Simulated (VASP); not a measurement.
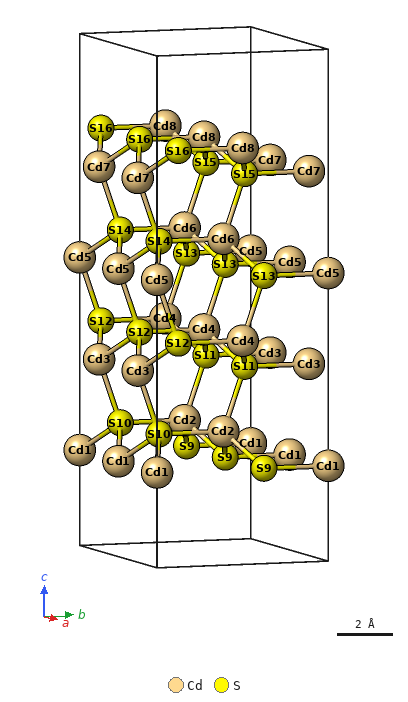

**Figure 1.** The structure as given in the input (ball-and-stick view of the 2 × 1 repeat of the cell, with the vacuum cut short, seen slightly off an axis; atoms are numbered from 1 in the order of the input). An atom can appear more than once, as a periodic image.

**Run report: CdS, geometry relaxation (part 1 of 6)**

- system: CdS (slab, 16 atoms in the cell)
- method: Kohn-Sham DFT of a periodic cell, LDA, VASP PAW LDA potentials, recommended, no spin polarisation (VASP 6.6.1)

The structure derives from an entry of the Crystallography Open Database.

**INCAR**
```
PREC = Accurate
ENCUT = 520
EDIFF = 1E-6
ISMEAR = 0
SIGMA = 0.03
LREAL = False
LASPH = True
NELM = 80
ALGO = Normal
ISIF = 2
LWAVE = False
LCHARG = False
LDIPOL = True
IDIPOL = 3
DIPOL = 0.5 0.5 0.500
GGA = CA
IBRION = 2
NSW = 80
EDIFFG = -0.02
```

**KPOINTS**
```
Automatic mesh
0
Gamma
  7 4 1
```

**POSCAR**
```
CdS
1.0
    4.0834518600      0.0000000000      0.0000000000
    0.0000000000      6.6573690000      0.0000000000
    0.0000000000      0.0000000000     26.7879127800
Cd S
8 8
Direct
    0.9999995500      0.0004250000      0.2799770200
    0.5000005600      0.5004250000      0.3239817000
    0.4999995800      0.0004250000      0.4119907800
    0.0000005900      0.5004250000      0.4559954600
    0.9999996200      0.0004250000      0.5440045400
    0.5000006300      0.5004250000      0.5880092200
    0.4999996500      0.0004250000      0.6760183000
    0.0000006700      0.5004250000      0.7200229800
    0.9999995500      0.6245750000      0.2799770200
    0.5000005600      0.1245750000      0.3239817000
    0.4999995800      0.6245750000      0.4119907800
    0.0000005900      0.1245750000      0.4559954600
    0.9999996200      0.6245750000      0.5440045400
    0.5000006300      0.1245750000      0.5880092200
    0.4999996500      0.6245750000      0.6760183000
    0.0000006700      0.1245750000      0.7200229800
```

Command:
```bash
cat potpaw_LDA.64/Cd/POTCAR potpaw_LDA.64/S/POTCAR > POTCAR
mpirun -np 4 vasp_std > vasp.out
```

**OSZICAR**
```
N       E                     dE             d eps       ncg     rms          rms(c)
DAV:   1     0.107531090855E+04    0.10753E+04   -0.63134E+04  2112   0.138E+03
DAV:   2     0.386867788080E+02   -0.10366E+04   -0.99993E+03  2456   0.343E+02
DAV:   3    -0.585536206946E+02   -0.97240E+02   -0.96199E+02  2448   0.953E+01
DAV:   4    -0.616825219150E+02   -0.31289E+01   -0.31144E+01  2416   0.160E+01
DAV:   5    -0.617864319464E+02   -0.10391E+00   -0.10385E+00  2504   0.287E+00    0.239E+01
DAV:   6    -0.569911180350E+02    0.47953E+01   -0.10225E+01  2608   0.184E+01    0.182E+01
DAV:   7    -0.568666431517E+02    0.12447E+00   -0.55307E+00  2408   0.801E+00    0.412E+00
DAV:   8    -0.566826109279E+02    0.18403E+00   -0.14899E+00  2408   0.622E+00    0.176E+00
DAV:   9    -0.566841689597E+02   -0.15580E-02   -0.12577E-01  2416   0.225E+00    0.472E-01
DAV:  10    -0.566858816765E+02   -0.17127E-02   -0.68944E-03  2448   0.392E-01    0.302E-01
DAV:  11    -0.566883288541E+02   -0.24472E-02   -0.20808E-03  2320   0.209E-01    0.150E-01
DAV:  12    -0.566898078621E+02   -0.14790E-02   -0.67967E-04  2352   0.114E-01    0.813E-02
DAV:  13    -0.566901857603E+02   -0.37790E-03   -0.61863E-05  2432   0.456E-02    0.419E-02
DAV:  14    -0.566909884354E+02   -0.80268E-03   -0.16794E-04  2280   0.342E-02    0.292E-02
DAV:  15    -0.566911519470E+02   -0.16351E-03   -0.21609E-05  2488   0.146E-02    0.113E-02
DAV:  16    -0.566912829005E+02   -0.13095E-03   -0.70505E-06  1704   0.558E-03    0.744E-03
DAV:  17    -0.566914345112E+02   -0.15161E-03   -0.19634E-05  1864   0.717E-03    0.597E-03
DAV:  18    -0.566914946307E+02   -0.60119E-04   -0.58309E-06  1768   0.423E-03    0.249E-03
DAV:  19    -0.566915200392E+02   -0.25409E-04   -0.39507E-06  1720   0.311E-03    0.290E-03
DAV:  20    -0.566915367731E+02   -0.16734E-04   -0.71927E-07  1624   0.197E-03    0.170E-03
DAV:  21    -0.566915581915E+02   -0.21418E-04   -0.83022E-07  1608   0.187E-03    0.125E-03
DAV:  22    -0.566915678365E+02   -0.96449E-05   -0.28702E-07  1528   0.997E-04    0.119E-03
DAV:  23    -0.566915726527E+02   -0.48162E-05   -0.12457E-07  1440   0.660E-04    0.397E-04
DAV:  24    -0.566915761285E+02   -0.34758E-05   -0.10932E-07  1472   0.443E-04    0.311E-04
DAV:  25    -0.566915773008E+02   -0.11723E-05   -0.35023E-08  1480   0.302E-04    0.184E-04
DAV:  26    -0.566915782609E+02   -0.96016E-06   -0.46877E-08  1448   0.289E-04
   1 F= -.56691578E+02 E0= -.56691578E+02  d E =-.566916E+02
       N       E                     dE             d eps       ncg     rms          rms(c)
DAV:   1    -0.568538423848E+02   -0.16227E+00   -0.10938E+02  2112   0.308E+01    0.219E+00
DAV:   2    -0.569390572117E+02   -0.85215E-01   -0.96265E-01  2368   0.343E+00    0.895E-01
DAV:   3    -0.569365007492E+02    0.25565E-02   -0.13513E-02  2432   0.488E-01    0.652E-01
DAV:   4    -0.569350203742E+02    0.14804E-02   -0.60957E-03  2368   0.282E-01    0.220E-01
DAV:   5    -0.569352170040E+02   -0.19663E-03   -0.14946E-03  2336   0.164E-01    0.109E-01
DAV:   6    -0.569352667277E+02   -0.49724E-04   -0.89380E-05  2344   0.392E-02    0.876E-02
DAV:   7    -0.569353190069E+02   -0.52279E-04   -0.76858E-05  2368   0.322E-02    0.422E-02
DAV:   8    -0.569353917848E+02   -0.72778E-04   -0.49280E-05  2288   0.191E-02    0.969E-03
DAV:   9    -0.569354069760E+02   -0.15191E-04   -0.30377E-06  1952   0.598E-03    0.694E-03
DAV:  10    -0.569354372094E+02   -0.30233E-04   -0.26554E-06  1712   0.417E-03    0.240E-03
DAV:  11    -0.569354643229E+02   -0.27114E-04   -0.30052E-06  1712   0.292E-03    0.172E-03
DAV:  12    -0.569354792210E+02   -0.14898E-04   -0.13547E-06  1672   0.188E-03    0.115E-03
DAV:  13    -0.569354901508E+02   -0.10930E-04   -0.14231E-06  1640   0.158E-03    0.116E-03
DAV:  14    -0.569354943099E+02   -0.41591E-05   -0.54850E-07  1552   0.108E-03    0.482E-04
DAV:  15    -0.569354952139E+02   -0.90398E-06   -0.69097E-08  1528   0.519E-04
   2 F= -.56935495E+02 E0= -.56935495E+02  d E =-.243917E+00
       N       E                     dE             d eps       ncg     rms          rms(c)
DAV:   1    -0.565237574728E+02    0.41174E+00   -0.65529E+02  2112   0.791E+01    0.625E+00
DAV:   2    -0.571732117972E+02   -0.64945E+00   -0.71081E+00  2368   0.111E+01    0.260E+00
DAV:   3    -0.571588193730E+02    0.14392E-01   -0.88508E-02  2424   0.141E+00    0.185E+00
DAV:   4    -0.571511217538E+02    0.76976E-02   -0.24916E-02  2376   0.594E-01    0.861E-01
DAV:   5    -0.571516598601E+02   -0.53811E-03   -0.96088E-03  2384   0.360E-01    0.218E-01
DAV:   6    -0.571520477103E+02   -0.38785E-03   -0.10270E-03  2320   0.104E-01    0.204E-01
DAV:   7    -0.571522512655E+02   -0.20356E-03   -0.17500E-04  2328   0.501E-02    0.116E-01
DAV:   8    -0.571526701157E+02   -0.41885E-03   -0.26786E-04  2296   0.469E-02    0.321E-02
DAV:   9    -0.571527816841E+02   -0.11157E-03   -0.37977E-05  2616   0.200E-02    0.282E-02
DAV:  10    -0.571528533525E+02   -0.71668E-04   -0.70499E-06  1824   0.871E-03    0.140E-02
DAV:  11    -0.571530382742E+02   -0.18492E-03   -0.39896E-05  2176   0.113E-02    0.111E-02
DAV:  12    -0.571530854174E+02   -0.47143E-04   -0.66707E-06  1832   0.525E-03    0.105E-02
DAV:  13    -0.571531110788E+02   -0.25661E-04   -0.25773E-06  1680   0.349E-03    0.285E-03
DAV:  14    -0.571531359780E+02   -0.24899E-04   -0.43678E-06  1728   0.317E-03    0.406E-03
DAV:  15    -0.571531428336E+02   -0.68556E-05   -0.85235E-07  1616   0.166E-03    0.181E-03
DAV:  16    -0.571531455329E+02   -0.26993E-05   -0.26845E-07  1488   0.988E-04    0.147E-03
DAV:  17    -0.571531482202E+02   -0.26873E-05   -0.34839E-07  1520   0.102E-03    0.516E-04
DAV:  18    -0.571531492619E+02   -0.10416E-05   -0.14677E-07  1504   0.693E-04    0.443E-04
DAV:  19    -0.571531497196E+02   -0.45769E-06   -0.94149E-08  1488   0.486E-04
   3 F= -.57153150E+02 E0= -.57153150E+02  d E =-.461571E+00
       N       E                     dE             d eps       ncg     rms          rms(c)
DAV:   1    -0.571907476736E+02   -0.37598E-01   -0.16938E+02  2112   0.394E+01    0.249E+00
DAV:   2    -0.573347854569E+02   -0.14404E+00   -0.16094E+00  2376   0.459E+00    0.113E+00
DAV:   3    -0.573305286473E+02    0.42568E-02   -0.22147E-02  2384   0.640E-01    0.857E-01
DAV:   4    -0.573280957353E+02    0.24329E-02   -0.68295E-03  2368   0.231E-01    0.463E-01
DAV:   5    -0.573280213167E+02    0.74419E-04   -0.24223E-03  2328   0.145E-01    0.877E-02
DAV:   6    -0.573281211428E+02   -0.99826E-04   -0.12239E-04  2352   0.403E-02    0.632E-02
DAV:   7    -0.573282311708E+02   -0.11003E-03   -0.63664E-05  2312   0.232E-02    0.289E-02
DAV:   8    -0.573283487371E+02   -0.11757E-03   -0.28918E-05  2320   0.140E-02    0.110E-02
DAV:   9    -0.573283818170E+02   -0.33080E-04   -0.26355E-06  1832   0.524E-03    0.662E-03
DAV:  10    -0.573284494456E+02   -0.67629E-04   -0.81479E-06  1712   0.540E-03    0.343E-03
DAV:  11    -0.573285027829E+02   -0.53337E-04   -0.95142E-06  1752   0.500E-03    0.486E-03
DAV:  12    -0.573285165526E+02   -0.13770E-04   -0.15307E-06  1736   0.213E-03    0.263E-03
DAV:  13    -0.573285273114E+02   -0.10759E-04   -0.12317E-06  1656   0.167E-03    0.132E-03
DAV:  14    -0.573285332962E+02   -0.59848E-05   -0.87204E-07  1640   0.133E-03    0.232E-03
DAV:  15    -0.573285344621E+02   -0.11659E-05   -0.84297E-08  1496   0.675E-04    0.551E-04
DAV:  16    -0.573285359268E+02   -0.14647E-05   -0.26576E-07  1496   0.841E-04    0.138E-03
DAV:  17    -0.573285363083E+02   -0.38149E-06   -0.66759E-08  1512   0.483E-04
   4 F= -.57328536E+02 E0= -.57328536E+02  d E =-.175387E+00
       N       E                     dE             d eps       ncg     rms          rms(c)
DAV:   1    -0.571100994590E+02    0.21844E+00   -0.34732E+02  2112   0.573E+01    0.390E+00
DAV:   2    -0.574307298241E+02   -0.32063E+00   -0.35424E+00  2376   0.728E+00    0.174E+00
DAV:   3    -0.574227771817E+02    0.79526E-02   -0.45809E-02  2376   0.977E-01    0.132E+00
DAV:   4    -0.574188726454E+02    0.39045E-02   -0.99628E-03  2392   0.282E-01    0.814E-01
DAV:   5    -0.574182723404E+02    0.60030E-03   -0.54518E-03  2392   0.218E-01    0.163E-01
DAV:   6    -0.574185726384E+02   -0.30030E-03   -0.54051E-04  2328   0.781E-02    0.964E-02
DAV:   7    -0.574186355695E+02   -0.62931E-04   -0.35974E-05  2400   0.227E-02    0.799E-02
DAV:   8    -0.574187950464E+02   -0.15948E-03   -0.36782E-05  2280   0.192E-02    0.422E-02
DAV:   9    -0.574189843062E+02   -0.18926E-03   -0.49238E-05  2424   0.163E-02    0.163E-02
DAV:  10    -0.574190352425E+02   -0.50936E-04   -0.70461E-06  1984   0.723E-03    0.127E-02
DAV:  11    -0.574190688501E+02   -0.33608E-04   -0.21844E-06  1696   0.325E-03    0.461E-03
DAV:  12    -0.574191616984E+02   -0.92848E-04   -0.19572E-05  1752   0.697E-03    0.728E-03
DAV:  13    -0.574191897828E+02   -0.28084E-04   -0.50579E-06  1800   0.411E-03    0.507E-03
DAV:  14    -0.574191994340E+02   -0.96512E-05   -0.12450E-06  1688   0.261E-03    0.241E-03
DAV:  15    -0.574192069341E+02   -0.75001E-05   -0.10616E-06  1688   0.175E-03    0.141E-03
DAV:  16    -0.574192088084E+02   -0.18743E-05   -0.20336E-07  1552   0.834E-04    0.721E-04
DAV:  17    -0.574192102223E+02   -0.14139E-05   -0.23786E-07  1520   0.772E-04    0.840E-04
DAV:  18    -0.574192104603E+02   -0.23798E-06   -0.48523E-08  1520   0.437E-04
   5 F= -.57419210E+02 E0= -.57419210E+02  d E =-.266061E+00
       N       E                     dE             d eps       ncg     rms          rms(c)
DAV:   1    -0.574274435586E+02   -0.82333E-02   -0.10460E+02  2112   0.320E+01    0.229E+00
DAV:   2    -0.575207070857E+02   -0.93264E-01   -0.10535E+00  2440   0.369E+00    0.834E-01
DAV:   3    -0.575187794144E+02    0.19277E-02   -0.15600E-02  2392   0.528E-01    0.624E-01
DAV:   4    -0.575175208019E+02    0.12586E-02   -0.26298E-03  2440   0.206E-01    0.333E-01
DAV:   5    -0.575173680984E+02    0.15270E-03   -0.17155E-03  2424   0.144E-01    0.676E-02
DAV:   6    -0.575174026936E+02   -0.34595E-04   -0.25146E-04  2376   0.594E-02    0.652E-02
DAV:   7    -0.575174149344E+02   -0.12241E-04   -0.21232E-05  1952   0.146E-02    0.461E-02
DAV:   8    -0.575174408048E+02   -0.25870E-04   -0.15135E-05  2296   0.109E-02    0.257E-02
DAV:   9    -0.575174727334E+02   -0.31929E-04   -0.71076E-06  1872   0.843E-03    0.612E-03
DAV:  10    -0.575174870305E+02   -0.14297E-04   -0.11437E-06  1648   0.341E-03    0.425E-03
DAV:  11    -0.575175028274E+02   -0.15797E-04   -0.14405E-06  1656   0.324E-03    0.222E-03
DAV:  12    -0.575175186011E+02   -0.15774E-04   -0.24147E-06  1696   0.282E-03    0.245E-03
DAV:  13    -0.575175243885E+02   -0.57873E-05   -0.59621E-07  1640   0.209E-03    0.160E-03
DAV:  14    -0.575175271766E+02   -0.27881E-05   -0.25329E-07  1496   0.114E-03    0.790E-04
DAV:  15    -0.575175291038E+02   -0.19272E-05   -0.32534E-07  1568   0.782E-04    0.657E-04
DAV:  16    -0.575175294237E+02   -0.31995E-06   -0.31782E-08  1496   0.532E-04
   6 F= -.57517529E+02 E0= -.57517529E+02  d E =-.983190E-01
       N       E                     dE             d eps       ncg     rms          rms(c)
DAV:   1    -0.574482558130E+02    0.69273E-01   -0.12353E+02  2112   0.348E+01    0.256E+00
DAV:   2    -0.575597653091E+02   -0.11151E+00   -0.12565E+00  2440   0.406E+00    0.905E-01
DAV:   3    -0.575574987063E+02    0.22666E-02   -0.18267E-02  2384   0.576E-01    0.680E-01
DAV:   4    -0.575560246180E+02    0.14741E-02   -0.33430E-03  2456   0.230E-01    0.347E-01
DAV:   5    -0.575559112030E+02    0.11341E-03   -0.18832E-03  2424   0.149E-01    0.680E-02
DAV:   6    -0.575559455300E+02   -0.34327E-04   -0.24441E-04  2344   0.569E-02    0.700E-02
DAV:   7    -0.575559590896E+02   -0.13560E-04   -0.23871E-05  2056   0.149E-02    0.473E-02
DAV:   8    -0.575559894961E+02   -0.30407E-04   -0.15390E-05  2232   0.111E-02    0.264E-02
DAV:   9    -0.575560247718E+02   -0.35276E-04   -0.84345E-06  1896   0.871E-03    0.694E-03
DAV:  10    -0.575560385143E+02   -0.13742E-04   -0.11019E-06  1640   0.358E-03    0.506E-03
DAV:  11    -0.575560509385E+02   -0.12424E-04   -0.91504E-07  1640   0.274E-03    0.234E-03
DAV:  12    -0.575560705394E+02   -0.19601E-04   -0.29273E-06  1704   0.305E-03    0.251E-03
DAV:  13    -0.575560772864E+02   -0.67470E-05   -0.67749E-07  1632   0.186E-03    0.217E-03
DAV:  14    -0.575560812709E+02   -0.39845E-05   -0.37482E-07  1528   0.117E-03    0.629E-04
DAV:  15    -0.575560840451E+02   -0.27742E-05   -0.46042E-07  1576   0.928E-04    0.100E-03
DAV:  16    -0.575560843380E+02   -0.29290E-06   -0.31599E-08  1504   0.544E-04
   7 F= -.57556084E+02 E0= -.57556084E+02  d E =-.136874E+00
       N       E                     dE             d eps       ncg     rms          rms(c)
DAV:   1    -0.575585228841E+02   -0.24388E-02   -0.10349E+01  2112   0.104E+01    0.117E+00
DAV:   2    -0.575750831993E+02   -0.16560E-01   -0.18874E-01  2384   0.140E+00    0.429E-01
DAV:   3    -0.575745917084E+02    0.49149E-03   -0.34032E-03  2400   0.230E-01    0.324E-01
DAV:   4    -0.575742468313E+02    0.34488E-03   -0.14269E-03  2872   0.201E-01    0.102E-01
DAV:   5    -0.575742840551E+02   -0.37224E-04   -0.48842E-04  2368   0.902E-02    0.517E-02
DAV:   6    -0.575742802432E+02    0.38120E-05   -0.24822E-05  2648   0.210E-02    0.404E-02
DAV:   7    -0.575742774624E+02    0.27808E-05   -0.16566E-05  1992   0.137E-02    0.186E-02
DAV:   8    -0.575742820369E+02   -0.45745E-05   -0.10039E-05  1888   0.113E-02    0.494E-03
DAV:   9    -0.575742832691E+02   -0.12322E-05   -0.46370E-07  1512   0.374E-03    0.333E-03
DAV:  10    -0.575742846275E+02   -0.13583E-05   -0.24772E-07  1456   0.193E-03    0.244E-03
DAV:  11    -0.575742875865E+02   -0.29590E-05   -0.26825E-07  1512   0.129E-03    0.740E-04
DAV:  12    -0.575742892182E+02   -0.16317E-05   -0.17836E-07  1512   0.933E-04    0.859E-04
DAV:  13    -0.575742911116E+02   -0.18933E-05   -0.19642E-07  1512   0.827E-04    0.301E-04
DAV:  14    -0.575742920837E+02   -0.97218E-06   -0.13608E-07  1512   0.737E-04
   8 F= -.57574292E+02 E0= -.57574292E+02  d E =-.182077E-01
       N       E                     dE             d eps       ncg     rms          rms(c)
DAV:   1    -0.575729297251E+02    0.13614E-02   -0.22590E+00  2112   0.485E+00    0.531E-01
DAV:   2    -0.575765581400E+02   -0.36284E-02   -0.41338E-02  2384   0.650E-01    0.200E-01
DAV:   3    -0.575764485056E+02    0.10963E-03   -0.73319E-04  2392   0.107E-01    0.151E-01
DAV:   4    -0.575763733845E+02    0.75121E-04   -0.34285E-04  2872   0.984E-02    0.437E-02
DAV:   5    -0.575763814787E+02   -0.80943E-05   -0.11677E-04  2336   0.454E-02    0.246E-02
DAV:   6    -0.575763805424E+02    0.93633E-06   -0.49625E-06  1928   0.914E-03
   9 F= -.57576381E+02 E0= -.57576381E+02  d E =-.202962E-01
       N       E                     dE             d eps       ncg     rms          rms(c)
DAV:   1    -0.575791827392E+02   -0.28013E-02   -0.13202E+01  2112   0.117E+01    0.462E-01
DAV:   2    -0.575867460451E+02   -0.75633E-02   -0.85783E-02  2408   0.105E+00    0.233E-01
DAV:   3    -0.575865450689E+02    0.20098E-03   -0.12172E-03  2392   0.141E-01    0.173E-01
DAV:   4    -0.575864009565E+02    0.14411E-03   -0.38975E-04  2376   0.825E-02    0.728E-02
DAV:   5    -0.575864067179E+02   -0.57614E-05   -0.15094E-04  2424   0.450E-02    0.300E-02
DAV:   6    -0.575864060433E+02    0.67456E-06   -0.24997E-05  2320   0.165E-02    0.238E-02
DAV:   7    -0.575864055076E+02    0.53570E-06   -0.29695E-06  1864   0.504E-03
  10 F= -.57586406E+02 E0= -.57586406E+02  d E =-.100250E-01
       N       E                     dE             d eps       ncg     rms          rms(c)
DAV:   1    -0.575628834304E+02    0.23523E-01   -0.57226E+01  2112   0.243E+01    0.970E-01
DAV:   2    -0.575964982817E+02   -0.33615E-01   -0.37970E-01  2408   0.229E+00    0.496E-01
DAV:   3    -0.575956608646E+02    0.83742E-03   -0.53294E-03  2400   0.309E-01    0.361E-01
DAV:   4    -0.575950507496E+02    0.61011E-03   -0.14599E-03  2400   0.166E-01    0.171E-01
DAV:   5    -0.575950520388E+02   -0.12892E-05   -0.72969E-04  2408   0.101E-01    0.608E-02
DAV:   6    -0.575950505565E+02    0.14823E-05   -0.13723E-04  2344   0.424E-02    0.520E-02
DAV:   7    -0.575950479768E+02    0.25797E-05   -0.11822E-05  1984   0.984E-03    0.331E-02
DAV:   8    -0.575950500485E+02   -0.20717E-05   -0.11901E-05  2296   0.976E-03    0.184E-02
```

Timing: the LDA relaxation behind this (16 atoms in its input) took 60 min of wall time on 4 MPI ranks of Intel Xeon 6975P-C (Granite Rapids). The host was shared, so the time is rough.
